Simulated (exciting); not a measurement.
## Core excitons at the O K edge of LaGaO3

How far do the exchange and direct terms reshape the O K edge of LaGaO3?

Main program and level: exciting sodium; X-ray absorption, core-level Bethe-Salpeter equation, exchange and statically screened direct term, Tamm-Dancoff, all-electron LAPW+lo LDA.

### Step 1. The starting structure

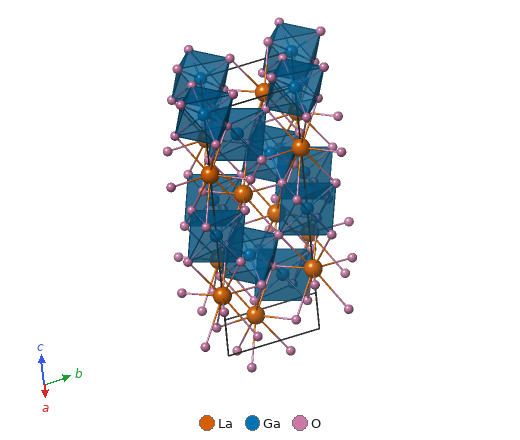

The starting structure, seen slightly off an axis (lanthanum orange, gallium blue, oxygen pink). This picture shows the conventional cell, with its axes. Some periodic images of atoms are drawn too.

Coordinates:

```xyz
10
Lattice="2.7977 1.6152 4.4882 -2.7977 1.6152 4.4882 0.0000 -3.2305 4.4882" Properties=species:S:1:pos:R:3 pbc="T T T"
La    0.0000    0.0000    3.3422
La    0.0000    0.0000   10.0744
Ga    0.0000    0.0000   13.4159
Ga    0.0000    0.0000    6.6837
O    -1.5860    0.4651    5.5361
O     1.1958    1.1410    5.5361
O     0.3902   -1.6061    5.5361
O    -1.2117   -1.1502    7.7801
O    -0.3902    1.6244    7.7801
O     1.6019   -0.4742    7.7801
```

Differences between curves are given as r.m.s. difference over r.m.s. height.

### Step 2. The self-consistent potential

The species files are the program's own, with muffin-tin radii set in the input.

File input.xml:

```
<input>
  <title>LaGaO3</title>
  <structure speciespath="." autormt="false" epslat="1.0e-5">
    <crystal>
      <basevect>5.2868719857 3.0523769641 8.4813927426</basevect>
      <basevect>-5.2868719857 3.0523769641 8.4813927426</basevect>
      <basevect>0.0000000000 -6.1047539283 8.4813927426</basevect>
    </crystal>
    <species speciesfile="La.xml" rmt="2.336">
      <atom coord="0.2482240000 0.2482240000 0.2482240000"/>
      <atom coord="0.7482240000 0.7482240000 0.7482240000"/>
    </species>
    <species speciesfile="Ga.xml" rmt="2.123">
      <atom coord="0.9963950000 0.9963950000 0.9963950000"/>
      <atom coord="0.4963950000 0.4963950000 0.4963950000"/>
    </species>
    <species speciesfile="O.xml" rmt="1.539">
      <atom coord="0.1756960000 0.7426040000 0.3151800000"/>
      <atom coord="0.7426040000 0.3151800000 0.1756960000"/>
      <atom coord="0.3151800000 0.1756960000 0.7426040000"/>
      <atom coord="0.2426040000 0.6756960000 0.8151800000"/>
      <atom coord="0.6756960000 0.8151800000 0.2426040000"/>
      <atom coord="0.8151800000 0.2426040000 0.6756960000"/>
    </species>
  </structure>
  <groundstate do="fromscratch" xctype="LDA_PW" ngridk="3 3 3" rgkmax="6.5" gmaxvr="14" nempty="8" swidth="0.001" maxscl="100" epsengy="1e-5"/>
</input>
```

The run is started by

```
$ OMP_NUM_THREADS=1 mpirun -n 2 exciting
```

Output:

```text
EXCITING SODIUM started
********************************************************************************
* Ground-state run starting from atomic densities                              *
********************************************************************************
+ Starting initialization                                                      +
 Lattice vectors (cartesian) :
      5.2868719857      3.0523769641      8.4813927426
     -5.2868719857      3.0523769641      8.4813927426
      0.0000000000     -6.1047539283      8.4813927426
 Reciprocal lattice vectors (cartesian) :
      0.5942252171      0.3430760891      0.2469399975
     -0.5942252171      0.3430760891      0.2469399975
     -0.0000000000     -0.6861521781      0.2469399975
 Unit cell volume                           :     821.2121887054
 Brillouin zone volume                      :       0.3020537406
 Species :    1 (La)
     parameters loaded from                 :    La.xml
     name                                   :    lanthanum
     nuclear charge                         :     -57.00000000
     electronic charge                      :      57.00000000
     atomic mass                            :  253209.23640000
     muffin-tin radius                      :       2.33600000
     # of radial points in muffin-tin       :     600
     atomic positions (lattice) :
       1 :   0.00000000  0.00000000  0.00000000
       2 :   0.50000000  0.50000000  0.50000000
 Species :    2 (Ga)
     parameters loaded from                 :    Ga.xml
     name                                   :    gallium
     nuclear charge                         :     -31.00000000
     electronic charge                      :      31.00000000
     atomic mass                            :  127097.25380000
     muffin-tin radius                      :       2.12300000
     # of radial points in muffin-tin       :     350
     atomic positions (lattice) :
       1 :   0.74817100  0.74817100  0.74817100
       2 :   0.24817100  0.24817100  0.24817100
 Species :    3 (O)
     parameters loaded from                 :    O.xml
     name                                   :    oxygen
     nuclear charge                         :      -8.00000000
     electronic charge                      :       8.00000000
     atomic mass                            :   29165.12203000
     muffin-tin radius                      :       1.53900000
     # of radial points in muffin-tin       :     250
     atomic positions (lattice) :
       1 :   0.92747200  0.49438000  0.06695600
       2 :   0.49438000  0.06695600  0.92747200
       3 :   0.06695600  0.92747200  0.49438000
       4 :   0.99438000  0.42747200  0.56695600
       5 :   0.42747200  0.56695600  0.99438000
       6 :   0.56695600  0.99438000  0.42747200
 Total number of atoms per unit cell        :      10
 Spin treatment                             :    spin-unpolarised
 Number of Bravais lattice symmetries       :      12
 Number of crystal symmetries               :       6
 k-point grid                               :       3    3    3
 Total number of k-points                   :      10
 k-point set is reduced with crystal symmetries
 R^MT_min * |G+k|_max (rgkmax)              :       6.50000000
 Species with R^MT_min                      :       3 (O)
 Maximum |G+k| for APW functions            :       4.22352177
 Maximum |G| for potential and density      :      14.00000000
 G-vector grid sizes                        :      48    48    48
 Total number of G-vectors                  :   38089
 Maximum angular momentum used for
     APW functions                          :       8
     computing H and O matrix elements      :       8
     potential and density                  :       8
     inner part of muffin-tin               :       2
 Total nuclear charge                       :    -224.00000000
 Total electronic charge                    :     224.00000000
 Total core charge                          :     140.00000000
 Total valence charge                       :      84.00000000
 Number of empty states                     :       8
 Total number of valence states             :      51
 Maximum Hamiltonian size                   :    1127
 Maximum number of plane-waves              :    1049
 Total number of local-orbitals             :      78
 Exchange-correlation type                  :       3
     Perdew-Wang, Phys. Rev. B 45, 13244 (1992)
 Smearing scheme                            :    Gaussian
 Smearing width                             :       0.00100000
 Using multisecant Broyden potential mixing
+ Ending initialization                                                        +
********************************************************************************
* Groundstate module started                                                   *
********************************************************************************
 Output level for this task is set to normal
+ Self-consistent loop started                                                 +
 Density and potential initialised from atomic data
+ SCF iteration number :    1                                                  +
 Total energy                               :    -21303.37341787
 _______________________________________________________________
 Fermi energy                               :         0.27531779
 Kinetic energy                             :     22587.71483461
 Coulomb energy                             :    -43300.06815145
 Exchange energy                            :      -570.95989564
 Correlation energy                         :       -20.06020538
 DOS at Fermi energy (states/Ha/cell)       :         0.00000000
 Electron charges :
     core                                   :       140.00000000
     core leakage                           :         0.01250124
     valence                                :        84.00000000
     interstitial                           :        15.67182190
     charge in muffin-tin spheres :
                  atom     1    La          :        53.08665086
                  atom     2    La          :        53.08665086
                  atom     3    Ga          :        28.77493636
                  atom     4    Ga          :        28.77493636
                  atom     5     O          :         7.43416728
                  atom     6     O          :         7.43416728
                  atom     7     O          :         7.43416728
                  atom     8     O          :         7.43416728
                  atom     9     O          :         7.43416728
                  atom    10     O          :         7.43416728
     total charge in muffin-tins            :       208.32817810
     total charge                           :       224.00000000
 Estimated fundamental gap                  :         0.19500701
        valence-band maximum at    5      0.6667  0.3333  0.0000
     conduction-band minimum at    1      0.0000  0.0000  0.0000
[... further iterations ...]
| Convergence targets achieved. Performing final SCF iteration                 +
 Total energy                               :    -21314.64019839
 _______________________________________________________________
 Fermi energy                               :         0.32824400
 Kinetic energy                             :     22573.60487206
 Coulomb energy                             :    -43298.38599053
 Exchange energy                            :      -569.85082591
 Correlation energy                         :       -20.00825401
 DOS at Fermi energy (states/Ha/cell)       :         0.00000000
 Electron charges :
     core                                   :       140.00000000
     core leakage                           :         0.01213557
     valence                                :        84.00000000
     interstitial                           :        17.37587117
     charge in muffin-tin spheres :
                  atom     1    La          :        53.35576487
                  atom     2    La          :        53.35576487
                  atom     3    Ga          :        29.09906169
                  atom     4    Ga          :        29.09906169
                  atom     5     O          :         6.95241262
                  atom     6     O          :         6.95241262
                  atom     7     O          :         6.95241262
                  atom     8     O          :         6.95241262
                  atom     9     O          :         6.95241262
                  atom    10     O          :         6.95241262
     total charge in muffin-tins            :       206.62412883
     total charge                           :       224.00000000
 Estimated fundamental gap                  :         0.11841619
        valence-band maximum at    5      0.6667  0.3333  0.0000
     conduction-band minimum at    1      0.0000  0.0000  0.0000
+ Self-consistent loop stopped                                                 +
 STATE.OUT is written
********************************************************************************
* Groundstate module stopped                                                   *
********************************************************************************
 Total time spent (seconds)                 :       221.58
| EXCITING SODIUM stopped                                                      =
```

Run time: 3.7 min. Hardware: 2 MPI ranks of Arm Neoverse V2, shared host.

The mesh shows a gap of 3.22 eV. Core levels (Dirac, from the valence top):

```csv
atom,level,energy (eV)
O,1s1/2,-500.0
```

### Step 3. A richer basis for the empty states

Each species file gets more local orbitals, built from u and its energy derivative at 0.15 Ha and u at 0.9 Ha.

input.xml is that of step 2.

File SPECIES.xml, added lines:

```
<lo l="L">  <!-- L = 0, 1, 2, and 3 from Cs on -->
  <wf matchingOrder="0" trialEnergy="0.1500" searchE="false"/>
  <wf matchingOrder="1" trialEnergy="0.1500" searchE="false"/>
  <wf matchingOrder="0" trialEnergy="0.9000" searchE="false"/>
</lo>
```

The run is started by

```
$ OMP_NUM_THREADS=1 mpirun -n 2 exciting
```

Output:

```text
EXCITING SODIUM started
********************************************************************************
* Ground-state run starting from atomic densities                              *
********************************************************************************
+ Starting initialization                                                      +
[... lattice and species ...]
 Spin treatment                             :    spin-unpolarised
 Number of Bravais lattice symmetries       :      12
 Number of crystal symmetries               :       6
 k-point grid                               :       3    3    3
 Total number of k-points                   :      10
 k-point set is reduced with crystal symmetries
 R^MT_min * |G+k|_max (rgkmax)              :       6.50000000
 Species with R^MT_min                      :       3 (O)
 Maximum |G+k| for APW functions            :       4.22352177
 Maximum |G| for potential and density      :      14.00000000
 G-vector grid sizes                        :      48    48    48
 Total number of G-vectors                  :   38089
 Maximum angular momentum used for
     APW functions                          :       8
     computing H and O matrix elements      :       8
     potential and density                  :       8
     inner part of muffin-tin               :       2
 Total nuclear charge                       :    -224.00000000
 Total electronic charge                    :     224.00000000
 Total core charge                          :     140.00000000
 Total valence charge                       :      84.00000000
 Number of empty states                     :       8
 Total number of valence states             :      51
 Maximum Hamiltonian size                   :    1231
 Maximum number of plane-waves              :    1049
 Total number of local-orbitals             :     182
 Exchange-correlation type                  :       3
     Perdew-Wang, Phys. Rev. B 45, 13244 (1992)
 Smearing scheme                            :    Gaussian
 Smearing width                             :       0.00100000
 Using multisecant Broyden potential mixing
+ Ending initialization                                                        +
********************************************************************************
* Groundstate module started                                                   *
********************************************************************************
 Output level for this task is set to normal
+ Self-consistent loop started                                                 +
 Density and potential initialised from atomic data
+ SCF iteration number :    1                                                  +
 Total energy                               :    -21303.65108054
 _______________________________________________________________
 Fermi energy                               :         0.27524245
 Kinetic energy                             :     22587.82618586
 Coulomb energy                             :    -43300.43405487
 Exchange energy                            :      -570.98247284
 Correlation energy                         :       -20.06073869
 DOS at Fermi energy (states/Ha/cell)       :         0.00000000
 Electron charges :
     core                                   :       140.00000000
     core leakage                           :         0.01250124
     valence                                :        84.00000000
     interstitial                           :        15.67498649
     charge in muffin-tin spheres :
                  atom     1    La          :        53.08631466
                  atom     2    La          :        53.08631466
                  atom     3    Ga          :        28.77426021
                  atom     4    Ga          :        28.77426021
                  atom     5     O          :         7.43397730
                  atom     6     O          :         7.43397730
                  atom     7     O          :         7.43397730
                  atom     8     O          :         7.43397730
                  atom     9     O          :         7.43397730
                  atom    10     O          :         7.43397730
     total charge in muffin-tins            :       208.32501351
     total charge                           :       224.00000000
 Estimated fundamental gap                  :         0.19486419
        valence-band maximum at    5      0.6667  0.3333  0.0000
     conduction-band minimum at    1      0.0000  0.0000  0.0000
[... further iterations ...]
+ SCF iteration number :   43                                                  +
[key lines of the parts left out:]
Total energy                               :    -21314.64179487
Fermi energy                               :         0.32857371
```

The job ended after 12 min (2 MPI ranks).

The run was cut off at its time limit.

(Part 1 of 3 ends here.)

[Banner, clock and machine lines of the logs are left out without a mark of their own.]

[Logs are printed without paths, hosts, clocks, repeated set-up lines and the standing remarks that a program may print on its own settings, such as how far it seeks lower states.]

[Hosts, paths, dates, database ids (printed as entryN), source tags and the programs' standing remarks are cut or masked in the printed files.]
